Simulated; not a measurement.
## Si3N4 (P6_3/m): S_N, q = +1

One charge state (+1) of a substitutional impurity in Si3N4 (P6_3/m), run in a cell of 126 host atoms with 1 N taken out and 1 S put in.

Calculated with an electronic-structure code; plane-wave PAW DFT, PBEsol; relaxation and single points of a defect supercell at fixed charge in a uniform background.

## 1. The starting structure

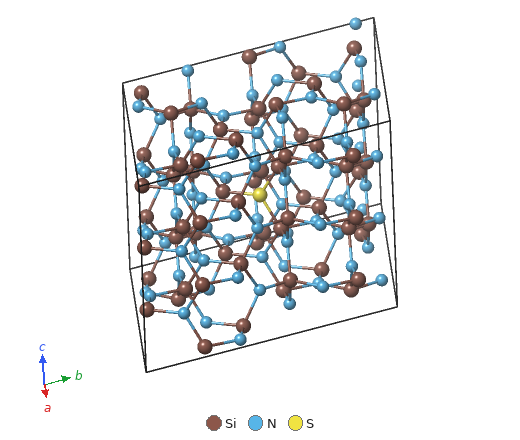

The cell as given, slightly off an axis (silicon brown, nitrogen blue, sulfur yellow). Bonds to atoms that aren't drawn are left out. Some periodic images of atoms are drawn too.

The cell holds 126 atoms: 54 Si, 71 N and 1 S. Cell: a = 13.206 Å, b = 13.206 Å, c = 8.731 Å, α = 90.0°, β = 90.0°, γ = 120.0°. It derives from Si3N4 (space group P6_3/m). Nearest the centre at fractional (0.576, 0.453, 0.583): S83 at 0.00 Å, Si101 at 1.74 Å, Si59 at 1.74 Å, Si56 at 1.74 Å, N62 at 2.78 Å, N123 at 2.82 Å, N81 at 2.82 Å, N116 at 2.82 Å. The cell carries charge +1.

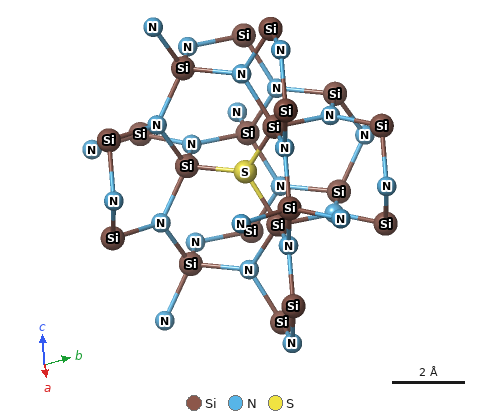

The atoms within 5 Å of the centre.

Known beforehand: the electronic dielectric constant, (4.29, 4.29, 4.37), and the static one, (8.29, 8.29, 8.25), from a response run on this crystal (DFPT, PBEsol) at that run's own cell.

The cell's shortest repeat is 8.7 Å.

## 2. Relaxation, PBEsol

Random displacements of about 0.05 Å break the site symmetry at the start, so that the relaxation can reach a distorted minimum if there is one. Forces are taken at one point at (¼, ¼, ¼). The cell holds 1 electron fewer than the neutral one, with a uniform background that keeps it neutral on the whole.

qp1.relax/input.yaml

```yaml
crystal:
  lattice:
    - [11.43668588, 6.60297367, 0.0]
    - [-11.43668588, 6.60297367, 0.0]
    - [0.0, 0.0, 8.73076733]
  atoms:
    - { symbol: Si, position: [0.01950046, 0.80655545, 0.25] }
    - { symbol: Si, position: [0.3528338, 0.47322211, 0.25] }
    - { symbol: Si, position: [0.68616713, 0.13988878, 0.25] }
    - { symbol: Si, position: [0.21294502, 0.01950046, 0.08333333] }
    - { symbol: Si, position: [0.54627835, 0.68616713, 0.08333333] }
    - { symbol: Si, position: [0.87961168, 0.3528338, 0.08333333] }
    - { symbol: Si, position: [0.13988878, 0.45372165, 0.08333333] }
    - { symbol: Si, position: [0.47322211, 0.12038832, 0.08333333] }
    - { symbol: Si, position: [0.80655545, 0.78705498, 0.08333333] }
    - { symbol: Si, position: [0.19344455, 0.21294502, 0.25] }
    - { symbol: Si, position: [0.52677789, 0.87961168, 0.25] }
    - { symbol: Si, position: [0.86011122, 0.54627835, 0.25] }
    - { symbol: Si, position: [0.12038832, 0.6471662, 0.25] }
    - { symbol: Si, position: [0.45372165, 0.31383287, 0.25] }
    - { symbol: Si, position: [0.78705498, 0.98049954, 0.25] }
    - { symbol: Si, position: [0.31383287, 0.86011122, 0.08333333] }
    - { symbol: Si, position: [0.6471662, 0.52677789, 0.08333333] }
    - { symbol: Si, position: [0.98049954, 0.19344455, 0.08333333] }
    - { symbol: "N", position: [0.0, 0.66666667, 0.25] }
    - { symbol: "N", position: [0.33333333, 0.33333333, 0.25] }
    - { symbol: "N", position: [0.66666667, 0.0, 0.25] }
    - { symbol: "N", position: [0.0, 0.33333333, 0.08333333] }
    - { symbol: "N", position: [0.33333333, 0.0, 0.08333333] }
    - { symbol: "N", position: [0.66666667, 0.66666667, 0.08333333] }
    - { symbol: "N", position: [0.21345843, 0.45653274, 0.25] }
    - { symbol: "N", position: [0.54679176, 0.12319941, 0.25] }
    - { symbol: "N", position: [0.8801251, 0.78986608, 0.25] }
    - { symbol: "N", position: [0.09025902, 0.8801251, 0.08333333] }
    - { symbol: "N", position: [0.42359235, 0.54679176, 0.08333333] }
    - { symbol: "N", position: [0.75692569, 0.21345843, 0.08333333] }
    - { symbol: "N", position: [0.12319941, 0.57640765, 0.08333333] }
    - { symbol: "N", position: [0.45653274, 0.24307431, 0.08333333] }
    - { symbol: "N", position: [0.78986608, 0.90974098, 0.08333333] }
    - { symbol: "N", position: [0.21013392, 0.09025902, 0.25] }
    - { symbol: "N", position: [0.54346726, 0.75692569, 0.25] }
    - { symbol: "N", position: [0.87680059, 0.42359235, 0.25] }
    - { symbol: "N", position: [0.1198749, 0.21013392, 0.08333333] }
    - { symbol: "N", position: [0.45320824, 0.87680059, 0.08333333] }
    - { symbol: "N", position: [0.78654157, 0.54346726, 0.08333333] }
    - { symbol: "N", position: [0.24307431, 0.78654157, 0.25] }
    - { symbol: "N", position: [0.57640765, 0.45320824, 0.25] }
    - { symbol: "N", position: [0.90974098, 0.1198749, 0.25] }
    - { symbol: Si, position: [0.01950046, 0.80655545, 0.58333333] }
    - { symbol: Si, position: [0.3528338, 0.47322211, 0.58333333] }
    - { symbol: Si, position: [0.68616713, 0.13988878, 0.58333333] }
    - { symbol: Si, position: [0.21294502, 0.01950046, 0.41666667] }
    - { symbol: Si, position: [0.54627835, 0.68616713, 0.41666667] }
    - { symbol: Si, position: [0.87961168, 0.3528338, 0.41666667] }
    - { symbol: Si, position: [0.13988878, 0.45372165, 0.41666667] }
    - { symbol: Si, position: [0.47322211, 0.12038832, 0.41666667] }
    - { symbol: Si, position: [0.80655545, 0.78705498, 0.41666667] }
    - { symbol: Si, position: [0.19344455, 0.21294502, 0.58333333] }
    - { symbol: Si, position: [0.52677789, 0.87961168, 0.58333333] }
    - { symbol: Si, position: [0.86011122, 0.54627835, 0.58333333] }
    - { symbol: Si, position: [0.12038832, 0.6471662, 0.58333333] }
    - { symbol: Si, position: [0.45372165, 0.31383287, 0.58333333] }
    - { symbol: Si, position: [0.78705498, 0.98049954, 0.58333333] }
    - { symbol: Si, position: [0.31383287, 0.86011122, 0.41666667] }
    - { symbol: Si, position: [0.6471662, 0.52677789, 0.41666667] }
    - { symbol: Si, position: [0.98049954, 0.19344455, 0.41666667] }
    - { symbol: "N", position: [0.0, 0.66666667, 0.58333333] }
    - { symbol: "N", position: [0.33333333, 0.33333333, 0.58333333] }
    - { symbol: "N", position: [0.66666667, 0.0, 0.58333333] }
    - { symbol: "N", position: [0.0, 0.33333333, 0.41666667] }
    - { symbol: "N", position: [0.33333333, 0.0, 0.41666667] }
    - { symbol: "N", position: [0.66666667, 0.66666667, 0.41666667] }
    - { symbol: "N", position: [0.21345843, 0.45653274, 0.58333333] }
    - { symbol: "N", position: [0.54679176, 0.12319941, 0.58333333] }
    - { symbol: "N", position: [0.8801251, 0.78986608, 0.58333333] }
    - { symbol: "N", position: [0.09025902, 0.8801251, 0.41666667] }
    - { symbol: "N", position: [0.42359235, 0.54679176, 0.41666667] }
    - { symbol: "N", position: [0.75692569, 0.21345843, 0.41666667] }
    - { symbol: "N", position: [0.12319941, 0.57640765, 0.41666667] }
    - { symbol: "N", position: [0.45653274, 0.24307431, 0.41666667] }
    - { symbol: "N", position: [0.78986608, 0.90974098, 0.41666667] }
    - { symbol: "N", position: [0.21013392, 0.09025902, 0.58333333] }
    - { symbol: "N", position: [0.54346726, 0.75692569, 0.58333333] }
    - { symbol: "N", position: [0.87680059, 0.42359235, 0.58333333] }
    - { symbol: "N", position: [0.1198749, 0.21013392, 0.41666667] }
    - { symbol: "N", position: [0.45320824, 0.87680059, 0.41666667] }
    - { symbol: "N", position: [0.78654157, 0.54346726, 0.41666667] }
    - { symbol: "N", position: [0.24307431, 0.78654157, 0.58333333] }
    - { symbol: S, position: [0.57640765, 0.45320824, 0.58333333] }
    - { symbol: "N", position: [0.90974098, 0.1198749, 0.58333333] }
    - { symbol: Si, position: [0.01950046, 0.80655545, 0.91666667] }
    - { symbol: Si, position: [0.3528338, 0.47322211, 0.91666667] }
    - { symbol: Si, position: [0.68616713, 0.13988878, 0.91666667] }
    - { symbol: Si, position: [0.21294502, 0.01950046, 0.75] }
    - { symbol: Si, position: [0.54627835, 0.68616713, 0.75] }
    - { symbol: Si, position: [0.87961168, 0.3528338, 0.75] }
    - { symbol: Si, position: [0.13988878, 0.45372165, 0.75] }
    - { symbol: Si, position: [0.47322211, 0.12038832, 0.75] }
    - { symbol: Si, position: [0.80655545, 0.78705498, 0.75] }
    - { symbol: Si, position: [0.19344455, 0.21294502, 0.91666667] }
    - { symbol: Si, position: [0.52677789, 0.87961168, 0.91666667] }
    - { symbol: Si, position: [0.86011122, 0.54627835, 0.91666667] }
    - { symbol: Si, position: [0.12038832, 0.6471662, 0.91666667] }
    - { symbol: Si, position: [0.45372165, 0.31383287, 0.91666667] }
    - { symbol: Si, position: [0.78705498, 0.98049954, 0.91666667] }
    - { symbol: Si, position: [0.31383287, 0.86011122, 0.75] }
    - { symbol: Si, position: [0.6471662, 0.52677789, 0.75] }
    - { symbol: Si, position: [0.98049954, 0.19344455, 0.75] }
    - { symbol: "N", position: [0.0, 0.66666667, 0.91666667] }
    - { symbol: "N", position: [0.33333333, 0.33333333, 0.91666667] }
    - { symbol: "N", position: [0.66666667, 0.0, 0.91666667] }
    - { symbol: "N", position: [0.0, 0.33333333, 0.75] }
    - { symbol: "N", position: [0.33333333, 0.0, 0.75] }
    - { symbol: "N", position: [0.66666667, 0.66666667, 0.75] }
    - { symbol: "N", position: [0.21345843, 0.45653274, 0.91666667] }
    - { symbol: "N", position: [0.54679176, 0.12319941, 0.91666667] }
    - { symbol: "N", position: [0.8801251, 0.78986608, 0.91666667] }
    - { symbol: "N", position: [0.09025902, 0.8801251, 0.75] }
    - { symbol: "N", position: [0.42359235, 0.54679176, 0.75] }
    - { symbol: "N", position: [0.75692569, 0.21345843, 0.75] }
    - { symbol: "N", position: [0.12319941, 0.57640765, 0.75] }
    - { symbol: "N", position: [0.45653274, 0.24307431, 0.75] }
    - { symbol: "N", position: [0.78986608, 0.90974098, 0.75] }
    - { symbol: "N", position: [0.21013392, 0.09025902, 0.91666667] }
    - { symbol: "N", position: [0.54346726, 0.75692569, 0.91666667] }
    - { symbol: "N", position: [0.87680059, 0.42359235, 0.91666667] }
    - { symbol: "N", position: [0.1198749, 0.21013392, 0.75] }
    - { symbol: "N", position: [0.45320824, 0.87680059, 0.75] }
    - { symbol: "N", position: [0.78654157, 0.54346726, 0.75] }
    - { symbol: "N", position: [0.24307431, 0.78654157, 0.91666667] }
    - { symbol: "N", position: [0.57640765, 0.45320824, 0.91666667] }
    - { symbol: "N", position: [0.90974098, 0.1198749, 0.91666667] }
  host:
    repeats: [1, 1, 3]
    atoms:
      - { symbol: Si, position: [0.01950046, 0.80655545, 0.75] }
      - { symbol: Si, position: [0.3528338, 0.47322211, 0.75] }
      # ... 40 more atoms of the perfect host
total_charge: 1
basis:
  ecutwfc: 420
  xc_grid: 2
hamiltonian:
  xc: pbesol
  pseudopotentials: { kind: paw, paw: { folder: soft_1 }, xc_functional: pbe }
kpoints:
  mp_grid: { grid: [1, 1, 1], shift: [0.25, 0.25, 0.25] }
scf:
  occupations: { method: fixed }
  max_iter: 100
output:
  forces: true
  charged_corrections:
    epsilon: [4.29, 4.29, 4.37]
    static_epsilon: [8.29, 8.29, 8.25]
    defect_position: [0.576408, 0.453208, 0.583333]
relax:
  f_tol: 0.02
  max_steps: 80
  random_displacement: { amplitude: 0.05, seed: 8567 }
checkpoint:
  write: "../qp1.relax.run"
  compress: false
  write_wavefunctions: true
  write_every: 100000
```

Run with:

```bash
> dft run input.yaml --threads 8 --pin off --max-ram 22609MiB --backend cpu --events-out ev --progress --plain --runs-dir out
```

Numbers of over 12 decimals in the logs are rounded to 6 here.

The log of the run:

```text
[... repeated set-up lines and file paths are left out, and long positions are rounded to six places ...]
Engine: dft, aarch64-unknown-linux-gnu
Pseudopotentials: kind: paw
Pseudopotential: Si, paw, valence charge 4, recommended cutoff 420 eV (normal), soft_1/Si.paw
Pseudopotential: N, paw, valence charge 5, recommended cutoff 420 eV (normal), soft_1/N.paw
Pseudopotential: S, paw, valence charge 6, recommended cutoff 420 eV (normal), soft_1/S.paw
Functional definition: PBEsol
  exchange = pbesol_x
  correlation = pbesol_c
Crystal: 126 atoms, lattice volume = 1318.628 Å³
Basis set: ecut = 420 eV, 25805 PW (Γ), exchange–correlation on 180×180×120 points (8 copies of the dense FFT grid, shifted against one another)
Bands: 414, of which v1, the nominal top of the filled ones, is band 288 counted from 1 (287 counted from 0)
Symmetry: 1 space group operations
k-points: 1
Non-local potential: Si, projectors of the file, l = 0: 2, l = 1: 2, l = 2: 1
Non-local potential: N, projectors of the file, l = 0: 2, l = 1: 2, l = 2: 1
Non-local potential: S, projectors of the file, l = 0: 2, l = 1: 2, l = 2: 1
PAW form: soft (Blöchl's): semilocal exchange-correlation on the pseudo side does not see the compensation charge
PAW frozen core: Si, regenerated for the run's functional, and the local potential with it (the file was generated under x = pbe(κ = 0.804, μ = 0.219515), c = pbe(β = 0.066725))
PAW frozen core: N, regenerated for the run's functional, and the local potential with it (the file was generated under x = pbe(κ = 0.804, μ = 0.219515), c = pbe(β = 0.066725))
PAW frozen core: S, regenerated for the run's functional, and the local potential with it (the file was generated under x = pbe(κ = 0.804, μ = 0.219515), c = pbe(β = 0.066725))
PAW one-centre angular grid: Si, 110 points (default); XC on 64 Gauss nodes
PAW one-centre angular grid: N, 110 points (default); XC on 64 Gauss nodes
PAW one-centre angular grid: S, 110 points (default); XC on 64 Gauss nodes
Initial density: superposition of atomic densities (chi_scale 0.1, normalization cell, long waves kept (reshape's long-wave potential 0.16 eV rms))
Initial wavefunctions: pseudopotential atomic-orbital guess
Functional: x = pbesol(κ = 0.804, μ = 0.123457), c = pbesol(β = 0.046)
SCF iter   1: F=—  HF=-61562.579829 eV  |F-HF|=—  |Δ(HF+E_count)|=         —  Δρ=1.49e-1  dr2=3.09e2  ethr=3.10e-3  ⟨swp⟩=7.0  Hψ=1575  notcnv=0  defer=124
preconditioner: auto → Resta (q_TF=auto, 2.377 Å⁻¹)  ε∞=3.6  [insulator: Δε(μ)=3.943 eV  Ē_g=15.340 eV  n_scr=282 (ndim 8)  ℏωp=24.5 eV  f_vac=0.009  ε∞_Penn≈3.6]
SCF iter   2: F=—  HF=-61468.595456 eV  |F-HF|=—  |Δ(HF+E_count)|=    9.40e1  Δρ=4.90e-2  dr2=1.82e1  ethr=3.10e-3  ⟨swp⟩=4.0  Hψ=1181  notcnv=0  defer=124
SCF iter   3: F=—  HF=-61465.063498 eV  |F-HF|=—  |Δ(HF+E_count)|=    3.53e0  Δρ=2.39e-2  dr2=4.31e0  ethr=3.10e-3  ⟨swp⟩=3.0  Hψ=426  notcnv=0  defer=124
SCF iter   4: F=—  HF=-61464.417153 eV  |F-HF|=—  |Δ(HF+E_count)|=   6.46e-1  Δρ=2.59e-3  dr2=8.69e-2  ethr=7.49e-4  ⟨swp⟩=2.0  Hψ=582  notcnv=0  defer=124
SCF iter   5: F=—  HF=-61464.446229 eV  |F-HF|=—  |Δ(HF+E_count)|=   2.91e-2  Δρ=1.45e-3  dr2=3.06e-2  ethr=1.51e-5  ⟨swp⟩=3.0  Hψ=584  notcnv=0  defer=124
SCF iter   6: F=—  HF=-61464.454145 eV  |F-HF|=—  |Δ(HF+E_count)|=   7.92e-3  Δρ=3.57e-4  dr2=2.42e-3  ethr=5.30e-6  ⟨swp⟩=3.0  Hψ=567  notcnv=0  defer=124
SCF iter   7: F=—  HF=-61464.455885 eV  |F-HF|=—  |Δ(HF+E_count)|=   1.74e-3  Δρ=1.34e-4  dr2=3.56e-4  ethr=4.20e-7  ⟨swp⟩=2.0  Hψ=701  notcnv=0  defer=124
SCF iter   8: F=—  HF=-61464.456425 eV  |F-HF|=—  |Δ(HF+E_count)|=   5.40e-4  Δρ=1.03e-4  dr2=1.44e-4  ethr=6.19e-8  ⟨swp⟩=2.0  Hψ=580  notcnv=0  defer=124
SCF iter   9: F=-61464.456448 eV  HF=-61464.456443 eV  |F-HF|=4.93e-6  |Δ(HF+E_count)|=   1.75e-5  Δρ=1.85e-5  dr2=4.82e-6  ethr=1.74e-9  ⟨swp⟩=3.0  Hψ=1573  notcnv=0
[...]
relax step  12: F+E_penalty+E_count = -61477.18145857 eV  Δ(F+E_penalty+E_count) = -3.877e-7 eV  max|allowed force component| = 4.661e-2 eV/Å  Δτ_max = 0.0000 Å  (6 SCF iters, accepted)
relax step  14: F+E_penalty+E_count = -61477.18166173 eV  Δ(F+E_penalty+E_count) = -2.032e-4 eV  max|allowed force component| = 1.314e-2 eV/Å  Δτ_max = 0.0040 Å  (5 SCF iters, accepted)
NSCF: frozen V_eff on 1 k-points
[...]
SCF converged after 5 iterations
Free energy (F): -61477.181662 eV
Harris-Foulkes:  -61477.181662 eV  (|F-HF|=1.54e-8)
Internal energy: -61477.181662 eV  (E = F + TS)
E sigma→0 (E₀):  -61477.181662 eV
Fermi energy:    7.980057 eV
--- Per-component energies (eV) ---
  E_band       = 523.495969
  E_kinetic    = 11928.113058
  E_local      = -18151.213782  (includes V_loc(G=0)·N_el)
  E_nonlocal   = 3671.834086
  E_hartree    = 6398.389151
  E_xc         = -7399.465815
  E_vxc        = -8134.576439  (∫ρ·V_xc dr)
  E_paw        = -36264.145856  (= ΣΔE_a)
  E_vpaw       = -1587.493963  (= ΣTr[D̂ρ^β])
  E_aug_tail   = 0.063686  (compensation charges beyond the density's cutoff)
  E_ewald      = -21664.517434
  E_core_change = 3.761243  (= ΣΔE_core)
  E_smearing   = -0.000000  (= −TS)
  E_closure    = -0.000000  (closes the sum)
  E_deformation_potential = 16.370534  (in the stress; not in F)
  Σ components = -61477.181662   (vs F -61477.181662, Δ=0.00e0)
--- Forces (eV/Å), atoms counted from 1 ---
  atom   1  Si     0.00017102    -0.00087676    -0.00125727
  atom   2  Si     0.00016686     0.00153617    -0.00082903
  [... 53 atoms left out ...]
  atom  56  Si     0.00284159     0.00385390     0.00002254
  [... 2 atoms left out ...]
  atom  59  Si    -0.00278777    -0.00435341     0.00497182
  [... 2 atoms left out ...]
  atom  62  N      0.00188040     0.00313839     0.00011275
  [... 11 atoms left out ...]
  atom  74  N     -0.00192147    -0.00172232     0.00199375
  [... 6 atoms left out ...]
  atom  81  N      0.00174193    -0.00210706     0.00289666
  [... 1 atom left out ...]
  atom  83  S     -0.00150535     0.01314380    -0.00072977
  [... 17 atoms left out ...]
  atom 101  Si    -0.00291916    -0.00431087    -0.00460912
  [... 6 atoms left out ...]
  atom 108  N      0.00045179    -0.00311908    -0.00154559
  [... 7 atoms left out ...]
  atom 116  N     -0.00187155    -0.00188435    -0.00165508
  [... 6 atoms left out ...]
  atom 123  N      0.00168136    -0.00246343    -0.00327668
  [... 3 atoms left out ...]
  max |Σ_I F_I| component: 1.30e-4 eV/Å
--- Charged-cell corrections in eV (Makov–Payne, q = +1.000 e, ε = [8.290, 8.290, 8.250]) ---
  F (periodic)     = -61477.181662  (uncorrected; the corrections below are reported, never added to it)
  E_corr1          = +0.218289  (monopole, q²α_M/2ε̄L, of the cell on which ε is isotropic)
  F Makov-Payne    = -61476.963372  (F + E_corr1; no measured alignment; for a localised charge, not one spread in a band: unchecked)
  no potential alignment in this run, which stands beside a crystal: run the host's input off dft write-host-input, and read the two finished runs by dft place-levels (neither reads a slab, a wire or a sheet, whose cell leaves a vacuum)
--- Band table (eV) ---
  k-point 0: bands = ["-9.8579", "-9.6560", "-9.5584", "-9.2220", [... 406 left out ...] "17.1688", "17.2029", "17.2230", "17.2606"]
--- Relaxed structure (14 steps of the walk, 12 accepted, 0 SCFs on fresh bases) ---
  F+E_penalty+E_count = -61477.18166173 eV   max|allowed force component| = 1.314e-2 eV/Å
  atoms:
    - { symbol: Si, position: [0.021607, 0.810043, 0.250021] }
    - { symbol: Si, position: [0.352594, 0.473114, 0.249898] }
    [... 53 atoms left out ...]
    - { symbol: Si, position: [0.398295, 0.259595, 0.583137] }
    [... 2 atoms left out ...]
    - { symbol: Si, position: [0.656341, 0.535229, 0.400093] }
    [... 2 atoms left out ...]
    - { symbol: N, position: [0.320645, 0.329658, 0.583163] }
    [... 11 atoms left out ...]
    - { symbol: N, position: [0.442163, 0.229449, 0.410091] }
    [... 6 atoms left out ...]
    - { symbol: N, position: [0.794598, 0.553345, 0.412896] }
    [... 1 atom left out ...]
    - { symbol: S, position: [0.580072, 0.419836, 0.583134] }
    [... 17 atoms left out ...]
    - { symbol: Si, position: [0.656343, 0.535233, 0.766160] }
    [... 6 atoms left out ...]
    - { symbol: N, position: [0.668225, 0.669544, 0.750700] }
    [... 7 atoms left out ...]
    - { symbol: N, position: [0.442152, 0.229444, 0.756181] }
    [... 6 atoms left out ...]
    - { symbol: N, position: [0.794605, 0.553362, 0.753376] }
    [... 3 atoms left out ...]
```

Wall time 3.3 min (8 threads of Arm Neoverse V2, shared host); peak memory 3.1 GiB.

[end of part 1 of 2]

[Logs are printed without paths, hosts, clocks, repeated set-up lines and the standing remarks that a program may print on its own settings, such as how far it seeks lower states.]

[Hosts, paths, dates, database ids (printed as entryN), source tags and the programs' standing remarks are cut or masked in the printed files.]

[A defect's name tells the site on which it was built; relaxed atoms can leave that site.]

[For some hosts the program warned that the k-mesh of the response run may be too coarse for force constants and the static dielectric constant; such warnings are not shown here.]
